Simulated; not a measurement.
# C2H8O2Zr: single points with varied inputs, part 2 of 2

Gaussian basis; the settings change from run to run. The steps go on from the part before.

### 7 wPBEh/STO-3G

Set apart from the defaults: a point charge of -1.00 e beside it.

The input, in.yaml:

```yaml
crystal:
  periodic: [false, false, false]
  atoms:
    - {symbol: C, position_ang: [-1.804553, -0.757691, 0.022255]}
    - {symbol: Zr, position_ang: [0.083115, 0.359475, -0.381444]}
    - {symbol: C, position_ang: [1.550413, -0.341673, 1.144910]}
    - {symbol: O, position_ang: [0.727280, -0.164288, -2.112832]}
    - {symbol: O, position_ang: [-0.250824, 2.225374, -0.074860]}
    - {symbol: H, position_ang: [-2.161331, -0.554817, 1.039609]}
    - {symbol: H, position_ang: [-1.637470, -1.838577, -0.062428]}
    - {symbol: H, position_ang: [-2.614793, -0.496161, -0.667479]}
    - {symbol: H, position_ang: [1.180670, -0.135997, 2.157037]}
    - {symbol: H, position_ang: [2.531154, 0.137753, 1.050430]}
    - {symbol: H, position_ang: [1.704972, -1.424480, 1.060734]}
    - {symbol: H, position_ang: [1.030841, -0.178656, -3.015398]}
    - {symbol: H, position_ang: [-0.339476, 3.169719, -0.160534]}
basis:
  gaussian: {orbitals: STO-3G, point_charges: [{charge: -1.00, position_ang: [5.716, 0.197, 0.512]}]}
hamiltonian: {xc: {name: wPBEh}}
output: {forces: true}
```

Launch:

```console
$ dft run in.yaml --threads 4 --pin off --events-out ev --progress --plain --max-ram 11315MiB
```

Output, cut to the lines that bear on the results:

```text
Functional definition: wPBEh
  name "wPBEh"
  cite "Heyd, Scuseria & Ernzerhof, J. Chem. Phys. 118, 8207 (2003) doi:10.1063/1.1564060"
  cite "Krukau, Vydrov, Izmaylov & Scuseria, J. Chem. Phys. 125, 224106 (2006) doi:10.1063/1.2404663"
  cite "Heyd & Scuseria, J. Chem. Phys. 120, 7274 (2004) doi:10.1063/1.1668634"
  cite "Ernzerhof & Perdew, J. Chem. Phys. 109, 3313 (1998) doi:10.1063/1.476928"
  cite "Perdew, Burke & Ernzerhof, Phys. Rev. Lett. 77, 3865 (1996) doi:10.1103/PhysRevLett.77.3865"
  parent pbe
[...]
719 factors; integrals over basis functions are off by at most 7.8e-5 eV
101 factors; integrals over basis functions are off by at most 1.9e-7 eV
[...]
mean field -101579.11130653 eV, -3732.9634877203 hartree, gradient 7.6e-6 eV, S^2 0.000000; 0 other end points of the search recorded, 0 dependent functions left out
[...]
Atom 3 at     0.727280    -0.164288    -2.112832 Å, force    -1.917694     0.549803     5.029759 eV/Å
Atom 4 at    -0.250824     2.225374    -0.074860 Å, force     0.527748    -5.258142     0.042498 eV/Å
Atom 5 at    -2.161331    -0.554817     1.039609 Å, force    -0.052039    -0.034555     0.055325 eV/Å
Atom 6 at    -1.637470    -1.838577    -0.062428 Å, force    -0.029929    -0.063400     0.023101 eV/Å
Atom 7 at    -2.614793    -0.496161    -0.667479 Å, force    -0.120331    -0.020185    -0.033861 eV/Å
Atom 8 at     1.180670    -0.135997     2.157037 Å, force    -0.030862    -0.008551     0.128238 eV/Å
Atom 9 at     2.531154     0.137753     1.050430 Å, force     0.208719     0.026690    -0.077006 eV/Å
Atom 10 at     1.704972    -1.424480     1.060734 Å, force     0.040632    -0.073980    -0.000940 eV/Å
Atom 11 at     1.030841    -0.178656    -3.015398 Å, force     1.089393     0.022633    -2.937833 eV/Å
Atom 12 at    -0.339476     3.169719    -0.160534 Å, force    -0.205610     3.102454    -0.340670 eV/Å
Dipole moment:     0.299333     0.468621    -0.464012 e Å
```

Run time: 1.4 s. Hardware: 4 threads of Arm Neoverse V2, shared host.

Largest force 5.411 eV/Å, dipole 3.48 D.

### 8 B97M-V/x2c-TZVPPall

Set apart from the defaults: charge -1, multiplicity 2, restricted open-shell orbitals, the search for lower states set to off.

Changes to in.yaml since step 7:

```diff
@@ -17,4 +17,7 @@
 basis:
-  gaussian: {orbitals: STO-3G, point_charges: [{charge: -1.00, position_ang: [5.716, 0.197, 0.512]}]}
-hamiltonian: {xc: {name: wPBEh}}
+  gaussian: {orbitals: x2c-TZVPPall}
+total_charge: -1
+magnetization: {spin_polarized: false, initial_magnetization: 1}
+hamiltonian: {xc: {name: B97M-V}}
+scf: {lower_state_search: off}
 output: {forces: true}
```

Launched as before.

Output, cut to the lines that bear on the results:

```text
Functional definition: B97M-V
  name "B97M-V"
  cite "Mardirossian & Head-Gordon, J. Chem. Phys. 142, 074111 (2015) doi:10.1063/1.4907719"
  cite "Becke, J. Chem. Phys. 107, 8554 (1997) doi:10.1063/1.475007"
  cite "Vydrov & Van Voorhis, J. Chem. Phys. 133, 244103 (2010) doi:10.1063/1.3521275"
  # Of w^i u^j: cxij and so on, Table III.
[...]
  gx(w, u) = cx00 + cx01*u + cx02*u^2 + (cx10 + cx11*u)*w
  gss(w, u) = css00 + css02*u^2 + css10*w + (css32*w^3 + css42*w^4)*u^2
  gos(w, u) = cos00 + cos01*u + cos03*u^3 + cos10*w + cos32*w^3*u^2
[...]
      + integral(e_c_pw_mod_opposite_spin*gos(b97_w_opposite, b97_u_opposite)) + vv10(b, c)
[...]
1673 factors; their error is unknown
[...]
mean field -104205.33516300 eV, -3829.4754343272 hartree, gradient 2.8e-6 eV, S^2 0.750000; 0 other end points of the search recorded, 0 dependent functions left out
[...]
Atom 5 at    -2.161331    -0.554817     1.039609 Å, force     0.034350     0.007943    -0.052660 eV/Å
Atom 6 at    -1.637470    -1.838577    -0.062428 Å, force     0.012404     0.061190    -0.006163 eV/Å
Atom 7 at    -2.614793    -0.496161    -0.667479 Å, force     0.026023     0.016788    -0.007297 eV/Å
Atom 8 at     1.180670    -0.135997     2.157037 Å, force     0.002641     0.003709    -0.062855 eV/Å
Atom 9 at     2.531154     0.137753     1.050430 Å, force    -0.019564     0.011106    -0.022409 eV/Å
Atom 10 at     1.704972    -1.424480     1.060734 Å, force    -0.019142     0.057706    -0.017101 eV/Å
Atom 11 at     1.030841    -0.178656    -3.015398 Å, force     0.031979     0.084211    -0.126910 eV/Å
Atom 12 at    -0.339476     3.169719    -0.160534 Å, force     0.016036     0.123210    -0.093659 eV/Å
Dipole moment:    -0.010170    -0.044051     0.046796 e Å
Checks for a lower state left out: stability, starts, cluster_reference, orbital_swaps, neighbouring_geometries, increment
```

It took 29 s on 4 threads of Arm Neoverse V2, shared host; peak memory 0.64 GiB.

Largest force 0.356 eV/Å.

### 9 B2GP-PLYP/def2-TZVPD

Set apart from the defaults: charge -1, multiplicity 2.

Changes to in.yaml since step 8:

```diff
@@ -17,7 +17,6 @@
 basis:
-  gaussian: {orbitals: x2c-TZVPPall}
+  gaussian: {orbitals: def2-TZVPD}
 total_charge: -1
-magnetization: {spin_polarized: false, initial_magnetization: 1}
-hamiltonian: {xc: {name: B97M-V}}
-scf: {lower_state_search: off}
+magnetization: {spin_polarized: true, initial_magnetization: 1}
+hamiltonian: {xc: {name: B2GP-PLYP}}
 output: {forces: true}
```

Same command.

Output, cut to the lines that bear on the results:

```text
Functional definition: B2GP-PLYP
  name "B2GP-PLYP"
  cite "Karton, Tarnopolsky, Lamère, Schatz & Martin, J. Phys. Chem. A 112, 12868 (2008) doi:10.1021/jp801805p"
  cite "Becke, Phys. Rev. A 38, 3098 (1988) doi:10.1103/PhysRevA.38.3098"
  cite "Lee, Yang & Parr, Phys. Rev. B 37, 785 (1988) doi:10.1103/PhysRevB.37.785"
[...]
1930 factors; integrals over basis functions are off by at most 1.2e-3 eV
[...]
mean field -7562.37387908 eV, -277.9121140950 hartree, gradient 9.2e-6 eV, S^2 0.750159; 7 other end points of the search recorded, 0 dependent functions left out
4 core orbitals not correlated: weight in the atoms' cores, before any rotation towards them, 1.000 or more for the frozen orbitals, at most 0.000 for the correlated occupied ones
reference -7562.37402525 eV, -277.9121194665 hartree; 21, 20 occupied and 241, 242 virtual orbitals, 1930 factors
[...]
Atom 3 at     0.727280    -0.164288    -2.112832 Å, force    -0.075994    -0.242686     0.317340 eV/Å
Atom 4 at    -0.250824     2.225374    -0.074860 Å, force    -0.050610    -0.304807     0.264439 eV/Å
Atom 5 at    -2.161331    -0.554817     1.039609 Å, force     0.002417     0.008975    -0.005190 eV/Å
Atom 6 at    -1.637470    -1.838577    -0.062428 Å, force     0.003946     0.005237    -0.008171 eV/Å
Atom 7 at    -2.614793    -0.496161    -0.667479 Å, force     0.075426     0.020520     0.011688 eV/Å
Atom 8 at     1.180670    -0.135997     2.157037 Å, force    -0.000801     0.008447    -0.006364 eV/Å
Atom 9 at     2.531154     0.137753     1.050430 Å, force    -0.069985     0.002711    -0.036561 eV/Å
Atom 10 at     1.704972    -1.424480     1.060734 Å, force     0.000782     0.004815    -0.009385 eV/Å
Atom 11 at     1.030841    -0.178656    -3.015398 Å, force     0.105727     0.099498    -0.352872 eV/Å
Atom 12 at    -0.339476     3.169719    -0.160534 Å, force     0.000004     0.357582    -0.132761 eV/Å
Dipole moment:    -0.144180    -0.623454     0.662284 e Å
```

It took 72 s on 4 threads of Arm Neoverse V2, shared host; peak memory 1.5 GiB.

Largest force 0.706 eV/Å, ⟨S²⟩ 0.750.

### 10 wB97/STO-3G

This run has the search for lower states set to off.

Changes to in.yaml since step 9:

```diff
@@ -17,6 +17,5 @@
 basis:
-  gaussian: {orbitals: def2-TZVPD}
-total_charge: -1
-magnetization: {spin_polarized: true, initial_magnetization: 1}
-hamiltonian: {xc: {name: B2GP-PLYP}}
+  gaussian: {orbitals: STO-3G}
+hamiltonian: {xc: {name: wB97}}
+scf: {lower_state_search: off}
 output: {forces: true}
```

Launched as before.

Output, cut to the lines that bear on the results:

```text
Functional definition: wB97
  name "wB97"
  cite "Chai & Head-Gordon, J. Chem. Phys. 128, 084106 (2008) doi:10.1063/1.2834918"
  cite "Becke, J. Chem. Phys. 107, 8554 (1997) doi:10.1063/1.475007"
[...]
  # The coefficients of nought are those of the uniform gas.
[...]
      + integral(e_c_pw_opposite_spin*poly(b97_u_opposite, 1, cos1, cos2, cos3, cos4))
[...]
719 factors; integrals over basis functions are off by at most 7.8e-5 eV
265 factors; integrals over basis functions are off by at most 2.8e-6 eV
[...]
mean field -101597.32183842 eV, -3733.6327124238 hartree, gradient 4.6e-6 eV, S^2 0.000000; 0 other end points of the search recorded, 0 dependent functions left out
[...]
reference -101597.32183043 eV, -3733.6327121302 hartree; 38, 38 occupied and 17, 17 virtual orbitals, 719 factors
Total energy: -101597.32183043 eV, -3733.6327121302 hartree
[...]
Atom 5 at    -2.161331    -0.554817     1.039609 Å, force    -0.060168    -0.044543     0.036290 eV/Å
Atom 6 at    -1.637470    -1.838577    -0.062428 Å, force    -0.055798    -0.056927     0.026272 eV/Å
Atom 7 at    -2.614793    -0.496161    -0.667479 Å, force    -0.097862    -0.023192    -0.019783 eV/Å
Atom 8 at     1.180670    -0.135997     2.157037 Å, force     0.034914    -0.032620     0.068575 eV/Å
Atom 9 at     2.531154     0.137753     1.050430 Å, force     0.092561     0.000289     0.044064 eV/Å
Atom 10 at     1.704972    -1.424480     1.060734 Å, force     0.039798    -0.044589     0.058245 eV/Å
Atom 11 at     1.030841    -0.178656    -3.015398 Å, force     0.958384    -0.028309    -2.855480 eV/Å
Atom 12 at    -0.339476     3.169719    -0.160534 Å, force    -0.274831     2.985817    -0.286975 eV/Å
Dipole moment:     0.116419     0.503515    -0.534806 e Å
Checks for a lower state left out: stability, starts, cluster_reference, orbital_swaps, neighbouring_geometries, increment
```

It took 2.2 s on 4 threads of Arm Neoverse V2, shared host.

Largest force 5.341 eV/Å, dipole 3.57 D.

### 11 The runs in one table

| level | charge | multiplicity | geometry | functions | energy (eV) | time |
| --- | --- | --- | --- | --- | --- | --- |
| BHLYP/ANO-RCC-VTZP | 0 | 1 | shaken | 300 | -104213.024 | 2.7 min |
| SPW92/def2-SVP | 0 | 1 | relaxed | 127 | -7524.179 | 0.75 s |
| B2PLYP/def2-SVPD | 0 | 1 | relaxed | 184 | -7569.327 | 14 s |
| PBE0/def2-TZVPP | 0 | 1 | relaxed | 292 | -7578.315 | 6 s |
| revPBE0/def2-mTZVPP | 0 | 1 | relaxed | 159 | -7582.556 | 4.5 s |
| wPBEh/STO-3G | 0 | 1 | relaxed, point charge | 55 | -101579.111 | 1.4 s |
| B97M-V/x2c-TZVPPall | -1 | 2 | relaxed | 315 | -104205.335 | 29 s |
| B2GP-PLYP/def2-TZVPD | -1 | 2 | relaxed | 266 | -7575.669 | 72 s |
| wB97/STO-3G | 0 | 1 | relaxed | 55 | -101597.322 | 2.2 s |

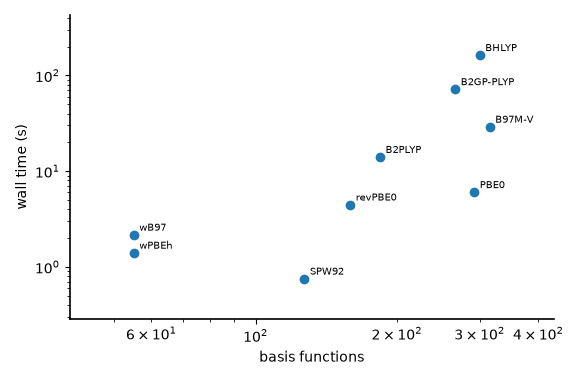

Wall time against the number of basis functions (shared host).

### 12 Results

What follows sums up all 2 parts.

| quantity | value |
| --- | --- |
| runs | 9 |
| quickest | SPW92/def2-SVP, 0.75 s |
| slowest | BHLYP/ANO-RCC-VTZP, 2.7 min |
| spread of total energies, same state and geometry | 94073.1 eV |
| dipole, same state and geometry | 2.32 to 3.57 D |

What this shows: Run time spans a factor of 217, from SPW92/def2-SVP to BHLYP/ANO-RCC-VTZP. The jobs differ in tasks and options as well as level. The totals spread over 94073 eV; they can't be compared across methods or bases. At the PBE0-D4/def2-TZVP geometry and in the same state, the sound runs without point charges leave forces up to 5.34 eV/Å (wB97/STO-3G). At that geometry and state the dipole changes by 54 % between the lowest and highest value.
